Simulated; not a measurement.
# Which phonons of Al₂Cu the electrons damp

Khatyrkite (Al₂Cu, space group I4/mcm, No. 140); a = 6.083 Å and c = 4.833 Å. Computed with PBE: phonons by linear response on 4 × 4 × 4 wavevectors and couplings interpolated to a 16 × 16 × 16 mesh, at the computed lattice constants. The area of each dot shows the half width of that phonon.

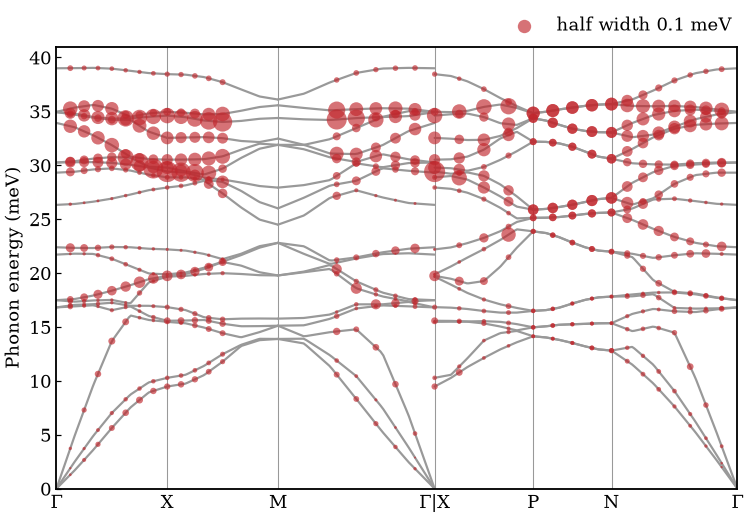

Phonons decay into electron–hole pairs, which gives them a width. The largest half width on these lines is 0.25 meV, for a phonon of 29.4 meV at X. Dots stand at the 33 wavevectors for which widths are at hand; bare stretches of the lines say nothing on damping. Summed over the whole zone the coupling constant is λ = 0.40. Halving the mesh of the coupling within this run changes λ by 3 %, so it is settled no better than that.

Cost of the run (DFPT phonons and electron-phonon coupling, PBE, Al2Cu, 6 atoms, k-mesh 8×8×8, cutoff 420 eV, q-mesh 4×4×4, dense mesh 16×16×16): 6.6 min of wall time on 1 × NVIDIA GB200 (shared by up to 2 runs) with 16 threads of Arm Neoverse V2, shared host.
